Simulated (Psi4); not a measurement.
# O3 (SMILES O=[O+][O-]) at CCSD(T)/def2-SVP (sweep point 8)

Aim: the vertical ionisation energy of O3 at CCSD(T)/def2-SVP (sweep point 8), from 2 runs. 

The results are computed with Psi4 1.11.

2 further runs of the same task are left out: 2 set aside as unsound or not needed.

**What is known from experiment.**

Q: Where does the antisymmetric stretch lie?
A: Infrared absorption in solid neon puts ν₃ at 1039 cm⁻¹ at 6.3 K [2] and at 1040.0 cm⁻¹ at 6.5 K [3]. Ozone formed when fragments of H₂O were deposited on a substrate at 10 K absorbs at 1040 cm⁻¹ [1]. These values agree within 1 cm⁻¹, although the surroundings differ.

Q: And the symmetric stretch?
A: A weak band at 1107 cm⁻¹, seen in neon at 6.3 K after laser vaporization of amorphous Mg₂SiO₄, is assigned to ν₁; the ν₁ + ν₃ combination was not seen [2].

Q: Can these bands be compared with harmonic frequencies?
A: Not directly. They are anharmonic fundamentals, and the harmonic values lie higher, by some 50 cm⁻¹ for ν₃ and 30 cm⁻¹ for ν₁.

Q: What are the rotational constants?
A: For gaseous ¹⁷O₃, high-resolution infrared spectra give A = 3.2955, B = 0.4154 and C = 0.3682 cm⁻¹ [4]. For ¹⁶O₃ the same paper quotes 3.5000, 0.4413 and 0.3909 cm⁻¹ from earlier work [4]. Both sets belong to the (001) state, with one quantum in ν₃, and so describe neither the ground state nor the equilibrium geometry. The heavier isotope accounts for the smaller constants of ¹⁷O₃.

Q: Where is the strong ultraviolet absorption?
A: The Hartley band was found at 257 nm in ozone ice, made at 22 K by irradiating a 1:1 mixture of solid O₂ and N₂ with 1 keV electrons [5]. This is a value for a molecular solid, not for the free molecule.

Sources

[1] "Water Formation through a Quantum Tunneling Surface Reaction, OH + H2, at 10 K" (2012, arXiv:1202.1035)
[2] "Cold condensation of dust in the ISM" (2015, arXiv:1502.00388)
[3] "Separate silicate and carbonaceous solids formed from mixed atomic and molecular species diffusing in neon ice" (2020, arXiv:2002.10728)
[4] "High Resolution Infrared Spectroscopy in Support of Ozone Atmospheric Monitoring and Validation of the Potential Energy Function" (2022, doi:10.3390/molecules27030911)
[5] "Vacuum ultraviolet photoabsorption spectroscopy of space-related ices: 1 keV electron irradiation of nitrogen- and oxygen-rich ices" (2020, arXiv:2008.01783)

The runs below aren't set against these values.

## Step 1: Starting point

The species is O3 (3 atoms), meant as a singlet with charge 0. SMILES: `O=[O+][O-]`. The coordinates come from a PBE0-D4/def2-TZVP relaxation.

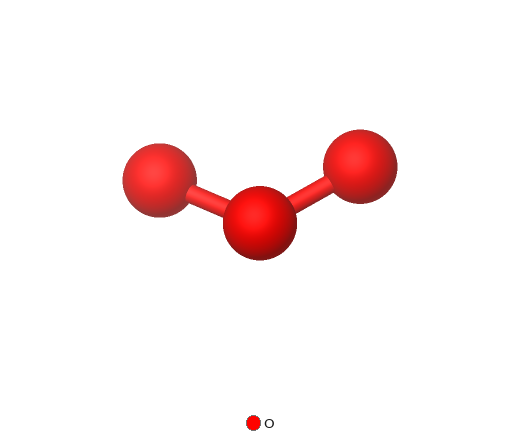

Viewed from a chosen angle; oxygen red.

## Step 2: The energy at CCSD(T)/def2-SVP (sweep point 8)

File input.in:

```
memory 1600 MB

molecule {
  0 1
  O      0.848700    -0.535900     0.409500
  O     -0.228900    -0.317600    -0.159400
  O     -0.619800     0.853500    -0.250100
  units angstrom
  symmetry c1
}

set {
  basis def2-SVP
  reference rhf
  puream true
  scf_type pk
  num_frozen_docc 3
}

energy('ccsd(t)')
print_variables()
```

Launch:

```sh
$ psi4 -n 1 input.in input.out
```

input.out, shortened:

```text
[...]
  Running in c1 symmetry.
[...]
  Nuclear repulsion =   70.641648328371076
[...]
  Multiplicity = 1
[...]
  Nalpha       = 12
  Nbeta        = 12
[...]
    Number of basis functions: 42
[...]
   @RHF iter   1:  -223.90133151247281   -3.76121e-01   1.60554e-02 ADIIS/DIIS
[...]
   @RHF iter  13:  -224.06904679578099   -1.16529e-12   3.15579e-09 DIIS
[...]
    Orbital Energies [Eh]
    ---------------------
    Doubly Occupied:
       1A    -20.910762     2A    -20.695315     3A    -20.695182
       4A     -1.779927     5A     -1.447196     6A     -1.060716
       7A     -0.851564     8A     -0.811519     9A     -0.808069
      10A     -0.567844    11A     -0.547922    12A     -0.491658
[...]
  @RHF Final Energy:  -224.06904679578099
   => Energetics <=
    Nuclear Repulsion Energy =             70.6416483283710761
    One-Electron Energy =                -448.0860445810477017
    Two-Electron Energy =                 153.3753494568956057
    Total Energy =                       -224.0690467957809915
[...]
 Multipole Moments:
 ------------------------------------------------------------------------------------
     Multipole            Electronic (a.u.)      Nuclear  (a.u.)        Total (a.u.)
 ------------------------------------------------------------------------------------
 L = 1.  Multiply by 2.5417464519 to convert [e a0] to [Debye]
 Dipole X            :         -0.2135345            0.0000000           -0.2135345
 Dipole Y            :         -0.2455233           -0.0000000           -0.2455233
 Dipole Z            :          0.0000000            0.0000000            0.0000000
 Magnitude           :                                                    0.3253901
[...]
      * MP2 total energy                      = -224.687511562086996
[...]
      * CCSD total energy                     = -224.668489448461344
[...]
      * CCSD(T) total energy                  = -224.698686011877584
[...]
```

It took 11 s on 1 thread of AMD EPYC 7R43 (Zen 3), shared host; peak memory 0.19 GiB.

## Step 3: The doublet cation

File calc.inp:

```
memory 1600 MB

molecule mol {
  1 2
  O      0.848700    -0.535900     0.409500
  O     -0.228900    -0.317600    -0.159400
  O     -0.619800     0.853500    -0.250100
  symmetry c1
}

set basis def2-SVP
set reference uhf
set puream true
set scf_type pk
set num_frozen_docc 3
set maxiter 150

energy_value, wavefunction = energy("ccsd(t)", return_wfn=True)
```

Launch:

```sh
$ psi4 -i calc.inp -o calc.out -n 1
```

calc.out, shortened:

```text
[...]
  Running in c1 symmetry.
[...]
  Nuclear repulsion =   70.641648328371076
[...]
  Multiplicity = 2
[...]
  Nalpha       = 12
  Nbeta        = 11
[...]
    Number of basis functions: 42
[...]
   @UHF iter   1:  -223.29037747286532    2.34833e-01   2.00643e-02 ADIIS/DIIS
[...]
   @UHF iter  33:  -223.57464821182191   -5.96856e-13   9.77921e-09 DIIS
[...]
   @S^2 Observed:                8.079461461E-01
[...]
    Orbital Energies [Eh]
    ---------------------
    Alpha Occupied:
       1A    -21.339857     2A    -21.147245     3A    -21.147105
       4A     -2.195154     5A     -1.876354     6A     -1.482930
       7A     -1.265915     8A     -1.225881     9A     -1.196359
      10A     -1.008581    11A     -1.003934    12A     -0.901904
    Alpha Virtual:
      13A     -0.423974    14A     -0.037640    15A      0.053076
      16A      0.530290    17A      0.664419    18A      0.703820
      19A      0.707153    20A      0.765629    21A      0.786518
      22A      0.851303    23A      0.871941    24A      0.893906
      25A      0.956121    26A      1.076562    27A      1.113737
[...]
  @UHF Final Energy:  -223.57464821182191
   => Energetics <=
    Nuclear Repulsion Energy =             70.6416483283710761
    One-Electron Energy =                -438.4621974105918980
    Two-Electron Energy =                 144.2459008703989412
    Total Energy =                       -223.5746482118219092
  UHF NO Occupations:
  HONO-2 :   10  A 1.9966546
  HONO-1 :   11  A 1.9770401
[...]
 Multipole Moments:
 ------------------------------------------------------------------------------------
     Multipole            Electronic (a.u.)      Nuclear  (a.u.)        Total (a.u.)
 ------------------------------------------------------------------------------------
 L = 1.  Multiply by 2.5417464519 to convert [e a0] to [Debye]
 Dipole X            :         -0.0745351            0.0000000           -0.0745351
 Dipole Y            :         -0.0856843           -0.0000000           -0.0856843
 Dipole Z            :          0.0000000            0.0000000            0.0000000
 Magnitude           :                                                    0.1135661
[...]
      * MP2 total energy                      = -224.251860448939055
[...]
      * CCSD total energy                     = -224.199412738616985
[...]
      * CCSD(T) total energy                     = -224.243315585875621
[...]
```

Wall time 18 s (1 thread of AMD EPYC 7R43 (Zen 3), shared host); peak memory 0.2 GiB.

## Step 4: Results

Level: CCSD(T)/def2-SVP (sweep point 8), 3 core orbitals frozen.

| quantity | value |
| --- | --- |
| singlet O3: total energy | -224.69869 Eh |
| singlet O3: HOMO energy (Hartree–Fock orbitals) | -13.38 eV |
| singlet O3: LUMO energy (Hartree–Fock orbitals) | -0.85 eV |
| singlet O3: HOMO–LUMO gap (Hartree–Fock orbitals) | 12.53 eV |
| singlet O3: correlation energy (3 core orbitals frozen) | -629.6 mEh |
| singlet O3: (T) correction | -30.20 mEh |
| singlet O3: T1 diagnostic | 0.024 |
| doublet cation: total energy | -224.24332 Eh |
| doublet cation: HOMO energy (Hartree–Fock orbitals) (highest over α and β) | -22.33 eV |
| doublet cation: LUMO energy (Hartree–Fock orbitals) (lowest over α and β) | -11.99 eV |
| doublet cation: correlation energy (3 core orbitals frozen) | -668.7 mEh |
| doublet cation: (T) correction | -43.90 mEh |
| doublet cation: ⟨S²⟩ of the reference determinant | 0.808 |
| doublet cation: T1 diagnostic | 0.047 |
| vertical ionisation energy (to the doublet cation) | 12.391 eV |

**Reading.** Removing an electron at fixed nuclei costs 12.39 eV (1196 kJ/mol). The T1 diagnostic (singlet O3) of 0.024 is above the customary mark for such species, so a single reference may not serve. The triples (singlet O3) make up 4.8 % of the correlation energy. The T1 diagnostic (doublet cation) of 0.047 is above the customary mark for such species, so a single reference may not serve. The triples (doublet cation) make up 6.6 % of the correlation energy.
